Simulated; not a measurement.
## Geometry relaxation, with input and output: Si₂NH₉

System: Si₂NH₉.
Method: RKS PBE0-D4/def2-SVP.

The input holds or restrains some coordinates. Forces given for the steps count only the free coordinates. Figures and captions count atoms from 1; the log counts them from 0 in places.

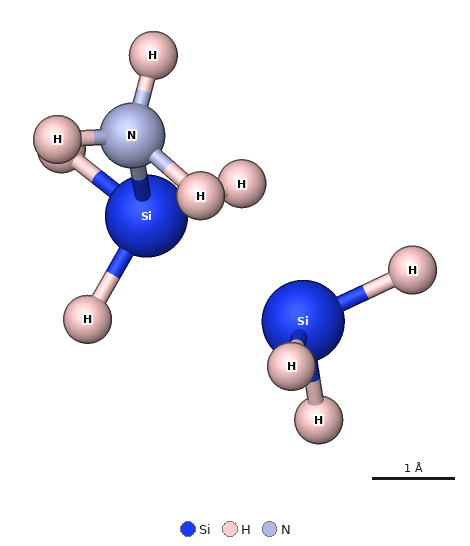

Figure 1. The input geometry (ball-and-stick view, seen at an oblique angle).

Key numbers

```json
{"quantity": "outcome", "value": "converged under the restraints of the input"}
{"quantity": "total energy", "value": "−17375.1118 eV"}
{"quantity": "mean-field energy", "value": "−17374.9096 eV"}
{"quantity": "dispersion energy", "value": "−0.2022 eV"}
{"quantity": "SCF solution under orbital rotations", "value": "stable"}
{"quantity": "largest force (length of the vector) at the end, held atoms and coordinates included", "value": "0.665 eV/Å"}
{"quantity": "dipole moment", "value": "5.61 D"}
{"quantity": "hardware", "value": "4 threads of Arm Neoverse V2, 23 GiB of memory available, shared host"}
{"quantity": "wall time", "value": "7.5 s (CPU time 26 s)"}
{"quantity": "peak memory", "value": "0.18 GiB"}
```

The input
```yaml
crystal:
  periodic: [false, false, false]
  atoms:
    - {symbol: Si, position_ang: [-1.181800, 0.408100, -0.267100]}
    - {symbol: Si, position_ang: [0.733400, -1.421600, 0.750500]}
    - {symbol: H, position_ang: [-2.037600, 1.490800, -0.877000]}
    - {symbol: H, position_ang: [-1.600300, 0.555100, 1.118600]}
    - {symbol: H, position_ang: [-1.449000, -0.647600, -1.233700]}
    - {symbol: H, position_ang: [0.957100, 0.392200, -0.106000]}
    - {symbol: N, position_ang: [0.431500, 1.328900, -0.618100]}
    - {symbol: H, position_ang: [1.850600, -1.197700, 1.695500]}
    - {symbol: H, position_ang: [-0.191000, -2.261300, 1.523900]}
    - {symbol: H, position_ang: [1.321100, -2.345600, -0.239900]}
    - {symbol: H, position_ang: [0.635600, 1.476800, -1.601100]}
    - {symbol: H, position_ang: [0.530600, 2.221800, -0.145600]}
basis:
  gaussian: {orbitals: def2-SVP}
hamiltonian: {xc: pbe0, dispersion: d4}
relax: {f_tol: 0.04, max_steps: 150, escape_saddle: false, constraints: [{distance: [0, 6]}, {distance: [1, 5]}, {distance: [0, 1]}, {distance: [5, 6]}]}
```

Launch command:
```bash
dft run in.yaml --threads 4 --pin off --events-out ev --progress --plain --max-ram 9574MiB
```

Output
```
Functional definition: PBE0
  name "PBE0"
  cite "Adamo & Barone, J. Chem. Phys. 110, 6158 (1999) doi:10.1063/1.478522"
  cite "Perdew, Burke & Ernzerhof, Phys. Rev. Lett. 77, 3865 (1996) doi:10.1103/PhysRevLett.77.3865"
  parent pbe
  parameter a = 0.25
  parameter kappa = 0.804
  parameter beta = 0.06672455060314922
  exchange = (1 - a)*pbe_x(kappa = kappa, mu = beta*pi^2/3) + a*exact_x
  correlation = pbe_c(beta = beta)
1001 factors; integrals over basis functions are off by at most 5.1e-4 eV
mean field evaluation 1: about -17371.7208 eV, gradient 3.8e1 eV
mean field evaluation 2: about -17369.8065 eV, gradient 4.8e1 eV
mean field evaluation 4: about -17374.7238 eV, gradient 9.3e-1 eV
mean field evaluation 8: about -17374.7342 eV, gradient 9.9e-3 eV
mean field -17374.73418591 eV, -638.5097043142 hartree, gradient 7.6e-5 eV, S^2 0.000000; 0 other end points of the search recorded, 0 dependent functions left out
the calculation of the forces begins
reference -17374.73421511 eV, -638.5097053874 hartree; 22, 22 occupied and 73, 73 virtual orbitals, 1001 factors
relax step   1: F+E_penalty+E_count = -17374.93340265 eV  Δ(F+E_penalty+E_count) = +0.000e0 eV  max|allowed force component| = 7.354e-1 eV/Å  Δτ_max = 0.0000 Å  (22 SCF iters, accepted)
  distance Si 0 - N 6 held at 1.890452 Å   reaction = +5.2283e-1 eV/Å
  distance Si 1 - H 5 held at 2.018292 Å   reaction = +2.8030e-1 eV/Å
  distance Si 0 - Si 1 held at 2.837482 Å   reaction = -3.7307e-1 eV/Å
  distance H 5 - N 6 held at 1.189920 Å   reaction = +1.2464e0 eV/Å
these checks for a lower state are left out or cut short: starts, cluster_reference, orbital_swaps, neighbouring_geometries, increment
1001 factors; integrals over basis functions are off by at most 6.1e-4 eV
mean field evaluation 16: about -17374.8619 eV, gradient 5.8e-2 eV
mean field -17374.86830955 eV, -638.5146332674 hartree, gradient 1.9e-5 eV, S^2 0.000000; 0 other end points of the search recorded, 0 dependent functions left out
the calculation of the forces begins
reference -17374.86833904 eV, -638.5146343509 hartree; 22, 22 occupied and 73, 73 virtual orbitals, 1001 factors
relax step   2: F+E_penalty+E_count = -17375.06940297 eV  Δ(F+E_penalty+E_count) = -1.360e-1 eV  max|allowed force component| = 1.689e-1 eV/Å  Δτ_max = 0.1526 Å  (26 SCF iters, accepted)
  distance Si 0 - N 6 held at 1.890452 Å   reaction = +1.5152e-1 eV/Å
  distance Si 1 - H 5 held at 2.018292 Å   reaction = +5.7385e-2 eV/Å
  distance Si 0 - Si 1 held at 2.837482 Å   reaction = -4.6008e-1 eV/Å
  distance H 5 - N 6 held at 1.189920 Å   reaction = +8.3630e-1 eV/Å
these checks for a lower state are left out or cut short: starts, cluster_reference, orbital_swaps, neighbouring_geometries, increment
1001 factors; integrals over basis functions are off by at most 6.5e-4 eV
mean field -17374.88970699 eV, -638.5154196086 hartree, gradient 6.9e-5 eV, S^2 0.000000; 0 other end points of the search recorded, 0 dependent functions left out
the calculation of the forces begins
reference -17374.88973640 eV, -638.5154206895 hartree; 22, 22 occupied and 73, 73 virtual orbitals, 1001 factors
relax step   3: F+E_penalty+E_count = -17375.09167753 eV  Δ(F+E_penalty+E_count) = -2.227e-2 eV  max|allowed force component| = 1.976e-1 eV/Å  Δτ_max = 0.1423 Å  (23 SCF iters, accepted)
  distance Si 0 - N 6 held at 1.890452 Å   reaction = -3.6626e-2 eV/Å
  distance Si 1 - H 5 held at 2.018292 Å   reaction = -1.9670e-1 eV/Å
  distance Si 0 - Si 1 held at 2.837482 Å   reaction = -6.3766e-1 eV/Å
  distance H 5 - N 6 held at 1.189920 Å   reaction = +5.0848e-1 eV/Å
these checks for a lower state are left out or cut short: starts, cluster_reference, orbital_swaps, neighbouring_geometries, increment
1001 factors; integrals over basis functions are off by at most 6.3e-4 eV
mean field -17374.89340492 eV, -638.5155555049 hartree, gradient 7.0e-5 eV, S^2 0.000000; 0 other end points of the search recorded, 0 dependent functions left out
the calculation of the forces begins
reference -17374.89343416 eV, -638.5155565798 hartree; 22, 22 occupied and 73, 73 virtual orbitals, 1001 factors
relax step   4: F+E_penalty+E_count = -17375.09571017 eV  Δ(F+E_penalty+E_count) = -4.033e-3 eV  max|allowed force component| = 1.509e-1 eV/Å  Δτ_max = 0.1623 Å  (22 SCF iters, accepted)
  distance Si 0 - N 6 held at 1.890452 Å   reaction = +2.1307e-1 eV/Å
  distance Si 1 - H 5 held at 2.018292 Å   reaction = -9.8198e-3 eV/Å
  distance Si 0 - Si 1 held at 2.837482 Å   reaction = -4.4603e-1 eV/Å
  distance H 5 - N 6 held at 1.189920 Å   reaction = +2.7612e-1 eV/Å
these checks for a lower state are left out or cut short: starts, cluster_reference, orbital_swaps, neighbouring_geometries, increment
1001 factors; integrals over basis functions are off by at most 6.3e-4 eV
mean field evaluation 32: about -17374.8802 eV, gradient 2.3e0 eV
mean field -17374.90823247 eV, -638.5161004076 hartree, gradient 3.1e-5 eV, S^2 0.000000; 0 other end points of the search recorded, 0 dependent functions left out
the calculation of the forces begins
reference -17374.90826177 eV, -638.5161014841 hartree; 22, 22 occupied and 73, 73 virtual orbitals, 1001 factors
relax step   5: F+E_penalty+E_count = -17375.11042050 eV  Δ(F+E_penalty+E_count) = -1.471e-2 eV  max|allowed force component| = 8.450e-2 eV/Å  Δτ_max = 0.0961 Å  (23 SCF iters, accepted)
  distance Si 0 - N 6 held at 1.890452 Å   reaction = +2.2267e-1 eV/Å
  distance Si 1 - H 5 held at 2.018292 Å   reaction = -1.2201e-1 eV/Å
  distance Si 0 - Si 1 held at 2.837482 Å   reaction = -5.8169e-1 eV/Å
  distance H 5 - N 6 held at 1.189920 Å   reaction = +3.1252e-1 eV/Å
these checks for a lower state are left out or cut short: starts, cluster_reference, orbital_swaps, neighbouring_geometries, increment
1001 factors; integrals over basis functions are off by at most 6.3e-4 eV
mean field -17374.90957310 eV, -638.5161496748 hartree, gradient 3.0e-5 eV, S^2 0.000000; 0 other end points of the search recorded, 0 dependent functions left out
the calculation of the forces begins
reference -17374.90960239 eV, -638.5161507512 hartree; 22, 22 occupied and 73, 73 virtual orbitals, 1001 factors
relax step   6: F+E_penalty+E_count = -17375.11180543 eV  Δ(F+E_penalty+E_count) = -1.385e-3 eV  max|allowed force component| = 3.088e-2 eV/Å  Δτ_max = 0.0198 Å  (23 SCF iters, accepted)
```

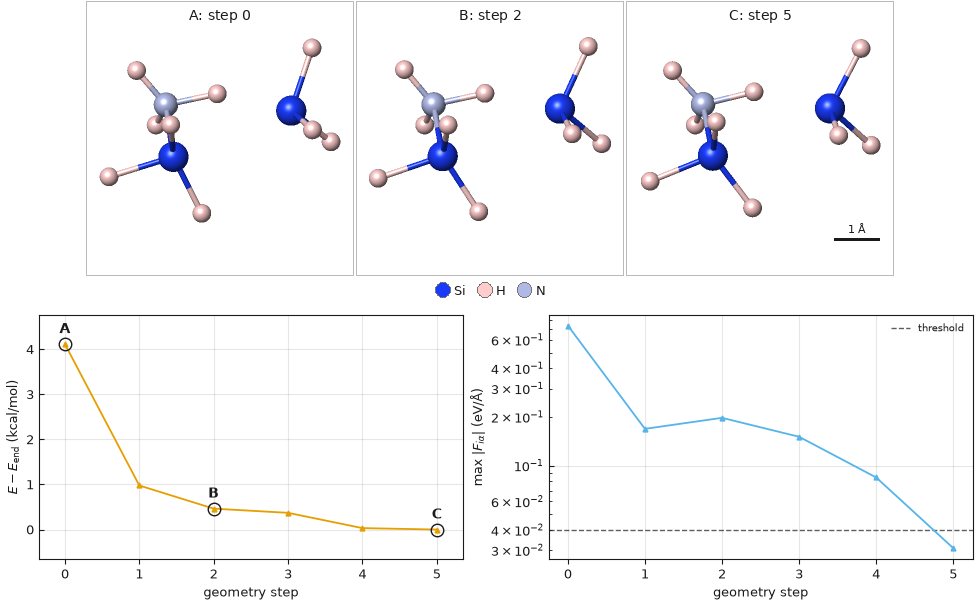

Figure 2. Frames of the restrained relaxation (ball-and-stick view, seen at a tilt) above the curves, on which the letters mark them (the first geometry is step 0 here and step 1 in the log).

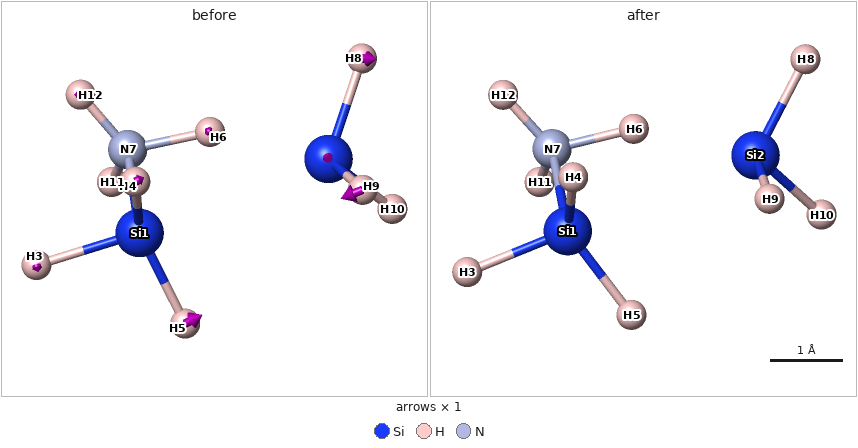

Figure 3. Before (left) and after (right) the restrained relaxation, at one scale (ball-and-stick view, seen at a tilt). The pink arrows give the displacements, at true length. The energy falls by 4.11 kcal/mol in 5 geometry steps. The largest force component goes from 0.74 to 0.031 eV/Å. H9 moves most after the best rigid fit: 0.33 Å. By element the largest moves are H 0.33 Å, Si 0.10 Å, N 0.07 Å. Among the contacts that change: Si2–H9 1.469 → 1.513 Å, Si2–H10 1.477 → 1.513 Å, Si1–H5 1.456 → 1.486 Å, Si1–H4 1.455 → 1.482 Å. Among the angles that change: H4–Si1–H5 130.7° → 120.2°, H3–Si1–H4 98.6° → 104.9°, H3–Si1–N7 93.4° → 96.0°. (Atoms are counted from 1 in the order of the input.)

```
  distance Si 0 - N 6 held at 1.890452 Å   reaction = +2.2061e-1 eV/Å
  distance Si 1 - H 5 held at 2.018292 Å   reaction = -1.2073e-1 eV/Å
  distance Si 0 - Si 1 held at 2.837482 Å   reaction = -5.7749e-1 eV/Å
  distance H 5 - N 6 held at 1.189920 Å   reaction = +3.0762e-1 eV/Å
1001 factors; integrals over basis functions are off by at most 6.3e-4 eV
mean field -17374.90957310 eV, -638.5161496748 hartree, gradient 3.0e-5 eV, S^2 0.000000; 1 other end points of the search recorded, 0 dependent functions left out
the calculation of the forces begins
reference -17374.90960239 eV, -638.5161507512 hartree; 22, 22 occupied and 73, 73 virtual orbitals, 1001 factors
Total energy: -17375.11183472 eV, -638.5235826521 hartree
Atom 0 at    -1.160377     0.433871    -0.263583 Å, force    -0.221963     0.465369    -0.250382 eV/Å
Atom 1 at     0.807412    -1.360268     0.716300 Å, force     0.386064    -0.470406     0.268722 eV/Å
Atom 2 at    -2.103431     1.422247    -0.916940 Å, force     0.014291    -0.010504    -0.009004 eV/Å
Atom 3 at    -1.502455     0.475541     1.177897 Å, force     0.005390    -0.002281     0.005073 eV/Å
Atom 4 at    -1.334524    -0.822507    -1.037504 Å, force    -0.000502     0.010551     0.006161 eV/Å
Atom 5 at     0.963097     0.477723    -0.102880 Å, force    -0.143721     0.346786    -0.179226 eV/Å
Atom 6 at     0.424560     1.393645    -0.638578 Å, force    -0.058662    -0.334985     0.213129 eV/Å
Atom 7 at     1.862744    -1.400185     1.801559 Å, force    -0.004809    -0.011689    -0.007492 eV/Å
Atom 8 at    -0.380894    -2.039361     1.362040 Å, force     0.008740     0.005084    -0.005790 eV/Å
Atom 9 at     1.276434    -2.381748    -0.296729 Å, force     0.002629     0.007172    -0.006543 eV/Å
Atom 10 at     0.650237     1.498737    -1.631279 Å, force    -0.005812     0.008677    -0.008287 eV/Å
Atom 11 at     0.497398     2.302206    -0.170306 Å, force     0.018356    -0.013774    -0.026362 eV/Å
Dipole moment:    -0.033365     1.051575    -0.506501 e Å
```

Trajectory as extended XYZ (Å, eV, eV/Å), 6 frames, from step=1 to step=6
```
12
Properties=species:S:1:pos:R:3:forces:R:3 step=1 energy=-17374.93340
Si   -1.1818    0.4081   -0.2671    0.2056   0.9434  -0.4086
Si    0.7334   -1.4216    0.7505    0.1253   0.2687  -0.1884
H    -2.0376    1.4908   -0.8770   -0.1234   0.2752  -0.1618
H    -1.6003    0.5551    1.1186   -0.1718  -0.2935   0.6566
H    -1.4490   -0.6476   -1.2337   -0.0955  -0.7354  -0.1405
H     0.9571    0.3922   -0.1060   -0.4502   1.0102  -0.4952
N     0.4315    1.3289   -0.6181    0.2380  -0.9879   0.4933
H     1.8506   -1.1977    1.6955    0.4559   0.0895   0.4434
H    -0.1910   -2.2613    1.5239   -0.5669  -0.3285   0.3348
H     1.3211   -2.3456   -0.2399    0.2150  -0.4280  -0.4467
H     0.6356    1.4768   -1.6011    0.1123  -0.0916  -0.4135
H     0.5306    2.2218   -0.1456    0.0558   0.2778   0.3264
12
Properties=species:S:1:pos:R:3:forces:R:3 step=2 energy=-17375.06940
Si   -1.1800    0.4331   -0.2666   -0.1296   0.4186  -0.3576
Si    0.7414   -1.4077    0.7188    0.3625  -0.0985   0.1731
H    -2.0378    1.5202   -0.9027   -0.0448  -0.1059   0.0457
H    -1.5670    0.4625    1.1653   -0.0448  -0.0587   0.0057
H    -1.3963   -0.7546   -1.1385   -0.1011   0.0194   0.0874
H     0.9465    0.4294   -0.0916   -0.3314   0.6811  -0.4701
N     0.4291    1.3574   -0.6272    0.2682  -0.5807   0.4050
H     1.8514   -1.2037    1.7174    0.1080  -0.1024   0.1442
H    -0.2861   -2.1968    1.4776   -0.1366  -0.0330   0.0271
H     1.3139   -2.3768   -0.2764    0.0357  -0.1290  -0.0896
H     0.6526    1.4771   -1.6178    0.0188  -0.0765  -0.0613
H     0.5325    2.2597   -0.1584   -0.0049   0.0658   0.0904
12
Properties=species:S:1:pos:R:3:forces:R:3 step=3 energy=-17375.09168
Si   -1.1617    0.4330   -0.2792   -0.5119   0.3470  -0.1142
Si    0.7847   -1.3660    0.7341    0.4361  -0.6126   0.3170
H    -2.0757    1.4898   -0.8911    0.0823  -0.1239   0.0485
H    -1.5473    0.4043    1.1639    0.0533   0.0660  -0.1800
H    -1.4193   -0.7850   -1.1137    0.1353   0.1538   0.1266
H     0.9619    0.4485   -0.1318   -0.2290   0.5758  -0.2398
N     0.4318    1.3822   -0.6446    0.2025  -0.4551   0.1766
H     1.8860   -1.3181    1.7947   -0.1976   0.0016  -0.1449
H    -0.3513   -2.1013    1.4329    0.1335   0.1107  -0.1047
H     1.3068   -2.3780   -0.2696   -0.0424   0.0310   0.0624
H     0.6491    1.5116   -1.6388   -0.0323  -0.0189   0.0706
H     0.5353    2.2789   -0.1568   -0.0297  -0.0755  -0.0180
12
Properties=species:S:1:pos:R:3:forces:R:3 step=4 energy=-17375.09571
Si   -1.1558    0.4293   -0.2717   -0.1483   0.4053  -0.1512
Si    0.8104   -1.3622    0.7160    0.3546  -0.2833   0.0636
H    -2.0975    1.4316   -0.8838   -0.0843   0.0912  -0.0236
H    -1.4807    0.3625    1.1687   -0.0681   0.1509   0.0526
H    -1.3417   -0.8018   -1.0734    0.0479  -0.0678  -0.0724
H     0.9663    0.4619   -0.1335   -0.0986   0.2619  -0.1578
N     0.4277    1.3935   -0.6413   -0.0806  -0.3427   0.0793
H     1.8510   -1.3559    1.8026    0.0900  -0.0553   0.1078
H    -0.4053   -1.9608    1.3720   -0.0215  -0.1414   0.0460
H     1.2731   -2.4109   -0.2659    0.0112  -0.0656   0.0103
H     0.6228    1.5269   -1.6383    0.0239   0.0032   0.0259
H     0.5299    2.2858   -0.1512   -0.0263   0.0438   0.0196
12
Properties=species:S:1:pos:R:3:forces:R:3 step=5 energy=-17375.11042
Si   -1.1604    0.4348   -0.2620   -0.2178   0.4319  -0.3289
Si    0.8093   -1.3600    0.7130    0.3865  -0.4777   0.2731
H    -2.0974    1.4265   -0.9183   -0.0111  -0.0069   0.0267
H    -1.4999    0.4559    1.1797   -0.0039   0.0343   0.0097
H    -1.3365   -0.8177   -1.0427    0.0064   0.0137   0.0133
H     0.9632    0.4725   -0.1188   -0.1314   0.3689  -0.1305
N     0.4231    1.3957   -0.6403   -0.0483  -0.3474   0.2301
H     1.8601   -1.3974    1.8016    0.0084   0.0035   0.0004
H    -0.3818   -2.0251    1.3673    0.0020  -0.0075  -0.0139
H     1.2786   -2.3950   -0.2852   -0.0043   0.0037  -0.0177
H     0.6457    1.5100   -1.6323   -0.0272   0.0223  -0.0239
H     0.4962    2.2996   -0.1620    0.0408  -0.0388  -0.0384
12
Properties=species:S:1:pos:R:3:forces:R:3 step=6 energy=-17375.11181
Si   -1.1604    0.4339   -0.2636   -0.2220   0.4654  -0.2504
Si    0.8074   -1.3603    0.7163    0.3861  -0.4704   0.2687
H    -2.1034    1.4222   -0.9169    0.0143  -0.0105  -0.0090
H    -1.5025    0.4755    1.1779    0.0054  -0.0023   0.0051
H    -1.3345   -0.8225   -1.0375   -0.0005   0.0106   0.0062
H     0.9631    0.4777   -0.1029   -0.1437   0.3468  -0.1792
N     0.4246    1.3936   -0.6386   -0.0587  -0.3350   0.2131
H     1.8627   -1.4002    1.8016   -0.0048  -0.0117  -0.0075
H    -0.3809   -2.0394    1.3620    0.0087   0.0051  -0.0058
H     1.2764   -2.3817   -0.2967    0.0026   0.0072  -0.0065
H     0.6502    1.4987   -1.6313   -0.0058   0.0087  -0.0083
H     0.4974    2.3022   -0.1703    0.0184  -0.0138  -0.0264
```

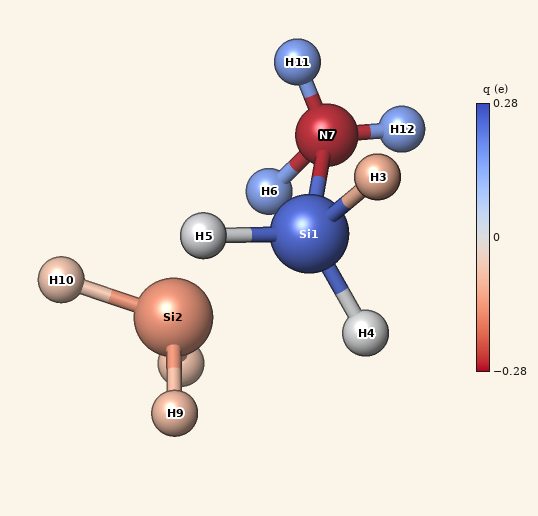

Figure 4. Mulliken charges, as the colour of each atom (ball-and-stick view, seen at an oblique angle; atoms are numbered from 1 in the order of the input). By element: Si −0.16 to +0.24, H −0.10 to +0.17 and N −0.27 e.
